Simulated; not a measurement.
# Li2O (Fm-3m): Te_O, q = 0, part 2 of 2

Aim: the structure, spin and electronic states of Te_O in Li2O (Fm-3m) with charge 0. The model is a cell of 81 host atoms with 1 O taken out and 1 Te put in.

Plane-wave PAW DFT, PBEsol; relaxation and single points of a defect supercell.

So far: Set-up; Geometry, PBEsol.

## Step 3: Levels and charges at this geometry

Level of this step: plane-wave PAW DFT, PBEsol; single point of a neutral defect supercell on the structure relaxed with PBEsol; PAW set soft_1.

The relaxed structure is kept and the sampling changed to a 2×2×2 shifted mesh. This run also reports how far each state near the gap is spread.

The sampling is now a 2×2×2 shifted mesh.

The input, q0.point/input.yaml:

```yaml
crystal:
  checkpoint: "../q0.relax.run"
  host: checkpoint
basis:
  ecutwfc: 420
  xc_grid: 2
hamiltonian:
  xc: pbesol
  pseudopotentials: { kind: paw, paw: { folder: soft_1 }, xc_functional: pbe }
kpoints:
  mp_grid: { grid: [2, 2, 2], shift: [0.5, 0.5, 0.5] }
scf:
  occupations: { method: fermi_dirac, width: 0.01 }
  max_iter: 80
output:
  forces: true
  eigenvalues: true
  charged_corrections:
    epsilon: 2.94
    static_epsilon: 7.44
    defect_position: [0.666667, 0.333333, 0.666667]
  eigenstates: { localisation: true }
  populations: true
  band_densities: [{ bands: [v1, v1] }, { bands: [c1, c1] }]
  write_density: true
  write_potential: true
  volumetric_format: npy
  elf: true
checkpoint:
  read: "../q0.relax.run"
  write: "../q0.point.run"
  compress: false
  write_wavefunctions: false
  write_every: 100000
```

On the command line:

```bash
$ dft run input.yaml --threads 4 --pin off --max-ram 7536MiB --backend cpu --events-out ev --progress --plain --runs-dir out
```

Numbers of over 12 decimals in the logs are rounded to 6 here.

Log:

```text
[...]
crystal.checkpoint: the structure is that of <dir>, a `relax` run, at its step 6: its result, under pbesol at a charge of 0 e; 81 atoms read, 0 with a starting moment; crystal.structure_sha256 for this input is
[...]
Crystal: 81 atoms, lattice volume = 647.690 Å³
Basis set: ecut = 420 eV, 12627 PW (Γ), exchange–correlation on 144×144×144 points (8 copies of the dense FFT grid, shifted against one another)
Bands: 248, of which v1, the nominal top of the filled ones, is band 167 counted from 1 (166 counted from 0)
Symmetry: 1 space group operations
[...]
k-points: 4 of 8 (time reversal used)
[...]
Stability of the state it starts from, as read at its close in the unpolarized treatment: not read negative (Ritz values of 1 − χ₀K, real part plus size of imaginary part, from 1.0 to 1.2, by its mixing steps under no symmetry)
[...]
iter 1 solved again at ethr=1.87e-6 eV; its pass at ethr=3.10e-3 eV (dr2=6.26e-3 eV) is discarded
[...]
SCF iter   6: F=-32522.741490 eV  HF=-32522.741490 eV  |F-HF|=4.71e-8  |Δ(HF+E_count)|=   1.75e-7  Δρ=3.47e-6  dr2=6.04e-8  ethr=2.99e-11  ⟨swp⟩=24.8  Hψ=9866  notcnv=0
SCF 1 converged in 6 iterations: F = -32522.741490 eV  dr2 = 6.04e-8
[...]
SCF converged after 6 iterations
Free energy (F): -32522.741490 eV
[...]
Internal energy: -32522.741490 eV  (E = F + TS)
E sigma→0 (E₀):  -32522.741490 eV
Fermi energy:    6.605355 eV
[...]
--- Forces (eV/Å), atoms counted from 1 ---
  atom   1  Li     0.00958287     0.03407032     0.00822155
  atom   2  Li    -0.00933245    -0.00755019    -0.01159436
  [... 28 atoms left out ...]
  atom  31  Li     0.00702183     0.00867675     0.00749411
  [... 2 atoms left out ...]
  atom  34  Li     0.02214252     0.02401565     0.00345876
  [... 5 atoms left out ...]
  atom  40  Li     0.02318999     0.00366187     0.02305292
  [... 3 atoms left out ...]
  atom  44  Li    -0.00282854    -0.02467004    -0.01991522
  [... 13 atoms left out ...]
  atom  58  Li     0.00350401     0.02238970     0.02441101
  [... 3 atoms left out ...]
  atom  62  Li    -0.02166357    -0.00263771    -0.02523162
  [... 3 atoms left out ...]
  atom  66  O     -0.00554277    -0.00660918     0.00220471
  [... 1 atom left out ...]
  atom  68  Li    -0.02417694    -0.02354121    -0.00280570
  [... 2 atoms left out ...]
  atom  71  Li    -0.00571846    -0.00988920    -0.00695336
  atom  72  Te    -0.00343896     0.00330599    -0.00077776
  [... 9 atoms left out ...]
  max |Σ_I F_I| component: 1.34e-6 eV/Å
--- Band table (eV) ---
[...]
[... further k-points left out ...]
--- Löwdin populations: 81 sites ---
  site symbol       q [e]
     0     Li      2.2835
     1     Li      2.2803
  [... 28 atoms left out ...]
    30     Li      2.3052
  [... 2 atoms left out ...]
    33     Li      2.3054
  [... 5 atoms left out ...]
    39     Li      2.3054
  [... 3 atoms left out ...]
    43     Li      2.3054
  [... 13 atoms left out ...]
    57     Li      2.3054
  [... 3 atoms left out ...]
    61     Li      2.3055
  [... 3 atoms left out ...]
    65      O      7.2795
  [... 1 atom left out ...]
    67     Li      2.3054
  [... 2 atoms left out ...]
    70     Li      2.3052
    71     Te     17.0612
  [... 9 atoms left out ...]
  spilling = 0.012923 (of n_electrons = 334.000000)
--- Band densities, each state counted as filled ---
  window                                       electrons  max residual (eV)  cut levels
  bands: [v1, v1]                               2.000000             2.4e-9           1
  bands: [c1, c1]                               2.000000             1.5e-4           0
```

Elapsed: 67 s, on 4 threads of Arm Neoverse V1, shared host; peak memory 3.1 GiB.

Under PBEsol at a 2×2×2 shifted mesh the largest force component on this structure is 0.04 eV/Å.

From eigenstates.tsv, first k-point; energies on the run's zero. The participation number counts the atoms that a state is spread over, of 81; bands count from 0.

```
spin  band  energy (eV)  occupation  participation  largest share on  share
both   161        3.169        2.00           22.8               O21   0.07
both   162        3.233        2.00           26.3               O69   0.06
both   163        3.233        2.00           26.3               O18   0.06
both   164        4.588        2.00            6.5              Te72   0.35
both   165        4.710        2.00            6.8              Te72   0.34
both   166        4.711        2.00            6.8              Te72   0.34
both   167        8.863        0.00           67.3              Li32   0.03
both   168        8.902        0.00           74.7              Li62   0.02
both   169        8.902        0.00           74.7              Li68   0.02
both   170        9.160        0.00           71.3              Li31   0.03
both   171        9.513        0.00           72.2              Li40   0.03
```

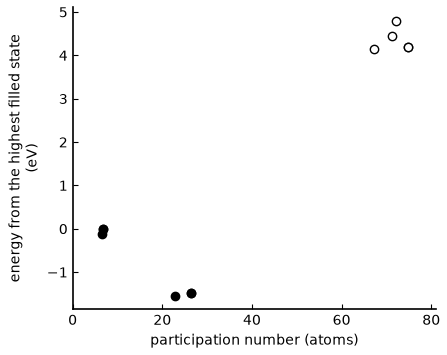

States next to the filling edge at the first k-point: energy against spread. Filled marks are occupied, open marks empty.

Under PBEsol at the first k-point of a 2×2×2 shifted mesh, the highest filled state is spread over 7 of 81 atoms, and the lowest empty one, 4.15 eV above it, is spread over 67 of 81 atoms.

Löwdin populations of the atoms near the centre, and their excess over far atoms of the same element, which can also hold differences between inequivalent host sites (the log counts sites from 0):

```
atom  distance from the centre (Å)  electrons  excess
Te72                          0.01     17.061       -
Li34                          2.34      2.305   0.023
Li40                          2.34      2.305   0.023
Li44                          2.34      2.305   0.023
Li71                          2.34      2.305   0.023
Li62                          2.35      2.305   0.023
Li58                          2.35      2.305   0.023
Li68                          2.35      2.305   0.023
```

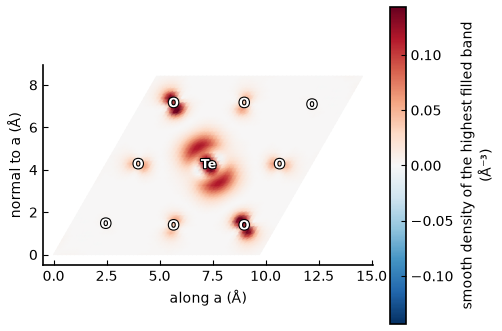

Smooth density of the highest filled band in the ac plane at fractional y = 0.333, through the centre, with atoms of O and Te within 0.45 Å of it.

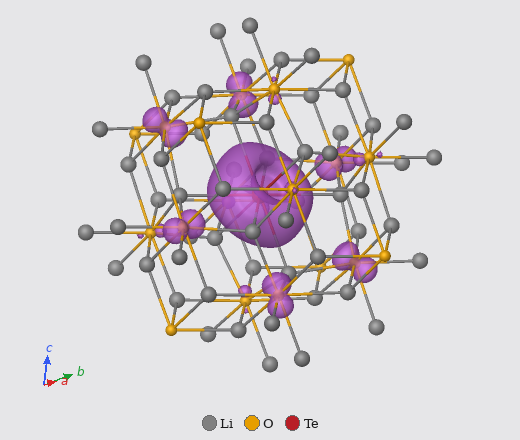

Surface of smooth density of the highest filled band = 0.047 Å⁻³, which holds about 50 % of the integral of its size. Atoms within 5.5 Å of the centre are drawn.

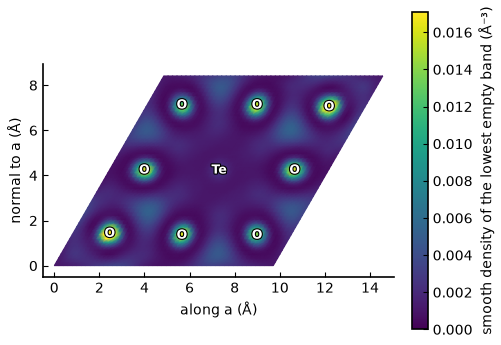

Smooth density of the lowest empty band in the ac plane at fractional y = 0.333, through the centre, with atoms of O and Te within 0.45 Å of it.

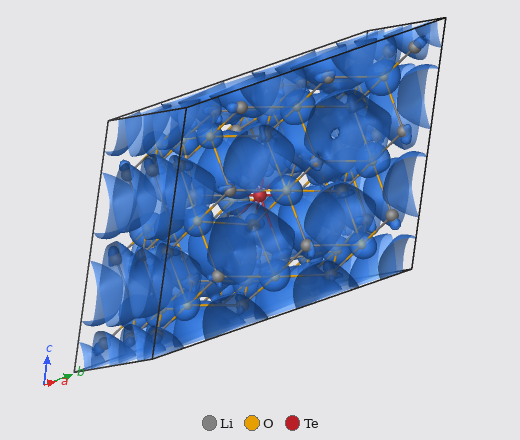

Surface of smooth density of the lowest empty band = 0.0029 Å⁻³, which holds about 70 % of the integral of its size.

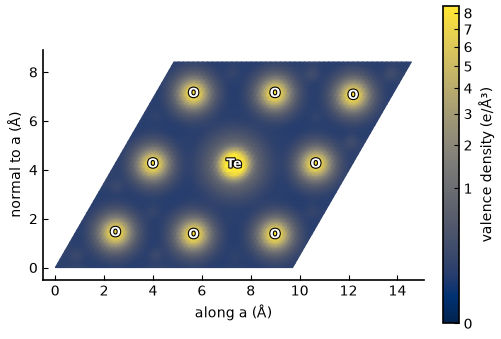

Valence density in the ac plane at fractional y = 0.333, through the centre, with atoms of O and Te within 0.45 Å of it. It is the smooth field of the valence electrons, not physical close to the nuclei. The colour scale is stretched toward low values.

## Step 4: One more run at this charge

The first relaxation is repeated from another random start, with a change in its input.

The input, q0.try0/input.yaml:

```yaml
crystal:
  lattice:
    - [0.0, 2.28906309, 2.28906309]
    - [2.28906309, 0.0, 2.28906309]
    - [2.28906309, 2.28906309, 0.0]
  atoms:
    - { symbol: Li, position: [0.75, 0.75, 0.75] }
    - { symbol: Li, position: [0.25, 0.25, 0.25] }
    - { symbol: O, position: [0.0, 0.0, 0.0] }
  supercell: [3, 3, 3]
  defects: [{ substitution: { at: 71, symbol: Te } }]
basis:
  ecutwfc: 420
  xc_grid: 2
hamiltonian:
  xc: pbesol
  pseudopotentials: { kind: paw, paw: { folder: soft_1 }, xc_functional: pbe }
kpoints:
  mp_grid: { grid: [1, 1, 1], shift: [0.25, 0.25, 0.25] }
scf:
  occupations: { method: cold, width: 0.1 }
  max_iter: 80
output:
  forces: true
  charged_corrections:
    epsilon: 2.94
    static_epsilon: 7.44
    defect_position: [0.666667, 0.333333, 0.666667]
relax:
  f_tol: 0.02
  max_steps: 40
  random_displacement: { amplitude: 0.05, seed: 990 }
```

Log:

```text
[...]
Crystal: 81 atoms, lattice volume = 647.690 Å³
Basis set: ecut = 420 eV, 12627 PW (Γ), exchange–correlation on 144×144×144 points (8 copies of the dense FFT grid, shifted against one another)
Bands: 248, of which v1, the nominal top of the filled ones, is band 167 counted from 1 (166 counted from 0)
Symmetry: 1 space group operations
k-points: 1
[...]
SCF iter   1: F=—  HF=-32520.401033 eV  |F-HF|=—  |Δ(HF+E_count)|=         —  Δρ=5.71e-2  dr2=2.73e1  ethr=3.10e-3  ⟨swp⟩=9.0  Hψ=1448  notcnv=0  defer=53
[...]
SCF iter   8: F=-32514.838050 eV  HF=-32514.838050 eV  |F-HF|=3.92e-8  |Δ(HF+E_count)|=   3.39e-6  S|Δr|=    0.00e0  Δρ=6.33e-6  dr2=3.64e-7  ethr=2.99e-9  ⟨swp⟩=3.0  Hψ=532  notcnv=0
SCF 1 converged in 8 iterations: F = -32514.838050 eV  dr2 = 3.64e-7
[...]
relax step   1: F+E_penalty+E_count = -32514.83805009 eV  Δ(F+E_penalty+E_count) = +0.000e0 eV  max|allowed force component| = 3.819e0 eV/Å  Δτ_max = 0.0000 Å  (8 SCF iters, dr2 threshold 1.00e-5 eV, accepted)
[...]
relax step   2: F+E_penalty+E_count = -32520.53834568 eV  Δ(F+E_penalty+E_count) = -5.700e0 eV  max|allowed force component| = 1.471e0 eV/Å  Δτ_max = 0.1910 Å  (5 SCF iters, dr2 threshold 1.00e-4 eV, accepted)
[...]
relax step   5: F+E_penalty+E_count = -32522.27092416 eV  Δ(F+E_penalty+E_count) = +2.180e-2 eV  max|allowed force component| = 9.300e-2 eV/Å  Δτ_max = 0.0222 Å  (6 SCF iters, rejected (line search))
[...]
[... 5 atoms left out ...]
  atom  40  Li    -0.00183480     0.00128174    -0.00018063
  [... 3 atoms left out ...]
  atom  44  Li    -0.00060385     0.00086497     0.00041638
  [... 13 atoms left out ...]
  atom  58  Li    -0.00027745    -0.00068557    -0.00204644
  [... 3 atoms left out ...]
  atom  62  Li     0.00147915    -0.00006676     0.00154727
  [... 3 atoms left out ...]
  atom  66  O      0.00006288     0.00010521    -0.00014143
  [... 1 atom left out ...]
  atom  68  Li     0.00182596     0.00126398    -0.00141145
  [... 2 atoms left out ...]
  atom  71  Li     0.00080236     0.00035437     0.00034512
  atom  72  Te    -0.00014398     0.00007204    -0.00014465
[...]
max |Σ_I F_I| component: 3.38e-6 eV/Å
--- Band table (eV) ---
[...]
--- Relaxed structure (7 steps of the walk, 6 accepted, 0 SCFs on fresh bases) ---
  F+E_penalty+E_count = -32522.29753558 eV   max|allowed force component| = 2.127e-3 eV/Å
  atoms:
    - { symbol: Li, position: [0.249056, 0.250449, 0.249513] }
    - { symbol: Li, position: [0.083967, 0.080937, 0.084419] }
[...]
- { symbol: Li, position: [0.567679, 0.234494, 0.568097] }
[...]
- { symbol: Li, position: [0.567591, 0.234388, 0.962737] }
[...]
- { symbol: Li, position: [0.567515, 0.629199, 0.568004] }
[...]
- { symbol: Li, position: [0.370558, 0.432153, 0.765756] }
[...]
- { symbol: Li, position: [0.962339, 0.234456, 0.567997] }
    [... 3 atoms left out ...]
    - { symbol: Li, position: [0.765299, 0.037417, 0.765740] }
    [... 3 atoms left out ...]
    - { symbol: O, position: [0.666395, 0.333241, 0.010050] }
    [... 1 atom left out ...]
    - { symbol: Li, position: [0.765350, 0.432157, 0.370955] }
    [... 2 atoms left out ...]
    - { symbol: Li, position: [0.765218, 0.432087, 0.765661] }
    - { symbol: Te, position: [0.666451, 0.333316, 0.666847] }
    [... 9 atoms left out ...]
[key lines of the parts left out:]
SCF converged after 5 iterations
Free energy (F): -32522.297536 eV
Fermi energy:    6.871164 eV
```

Elapsed: 52 s, on 4 threads; peak memory 1.3 GiB; 3.2 min of CPU time.

What was changed: wide smearing. The energy stays within 0.1 meV, so this change doesn't matter here.

From the caveats of place-levels on the PBEsol run of this state at a 2×2×2 shifted mesh, each cut to its opening words:

- charge 0: its alignment with the host at atomic sites is doubtful: the mean over the far sites moves by +0.5124 eV from their farther parts to their nearer, more than [...]
- charge 0: its displacements don't fall off away from the defect: farther atoms stand 0.016 Å off the host's places

## Step 5: What came out

```yaml
charge: 0
total_moment: none, the run has no spin polarisation
energy_gained_in_the_first_finished_relaxation_of_this_state_as_set_up: 8.33 eV, from the randomly displaced start
largest_displacement_from_the_ideal_sites: 0.37 Å
neighbours_of_te72: Li 2.35, Li 2.35, Li 2.35, Li 2.35, Li 2.35, Li 2.35, Li 2.35, Li 2.35 Å
move_of_te72_off_its_site: 0.00 Å
highest_filled_state_at_the_first_k_point: spread over 7 of 81 atoms
lowest_empty_state_at_the_first_k_point: 4.15 eV above it, spread over 67 of 81 atoms
```

At charge 0 the cell relaxes by 8.33 eV from its start (a figure that depends in part on that start) in its first finished relaxation; after the last one (PBEsol) atoms stand up to 0.37 Å from the ideal sites; at the first k-point the highest filled state is spread over 7 of 81 atoms and the lowest empty one lies 4.15 eV above it. place-levels (PBEsol) holds charge 0 at 0 μB, and puts (+1/0) at 0.76 eV and (0/−1) at 5.16 eV (with band filling) above the valence top, with a gap of 4.88 eV. The energy fell by 8.332 eV from the randomly displaced start; against the sites as typed, Li71 ends farthest off, by 0.37 Å, once the mean shift is taken out. Keep in mind: PBEsol makes the gap too small and tends to spread out bound carriers; spin–orbit coupling, which can matter with heavy atoms, is left out.

[Logs are printed without paths, hosts, clocks, repeated set-up lines and the standing remarks that a program may print on its own settings, such as how far it seeks lower states.]

[Hosts, paths, dates, database ids (printed as entryN), source tags and the programs' standing remarks are cut or masked in the printed files.]

[A defect's name tells the site on which it was built; relaxed atoms can leave that site.]

[For some hosts the program warned that the k-mesh of the response run may be too coarse for force constants and the static dielectric constant; such warnings are not shown here.]
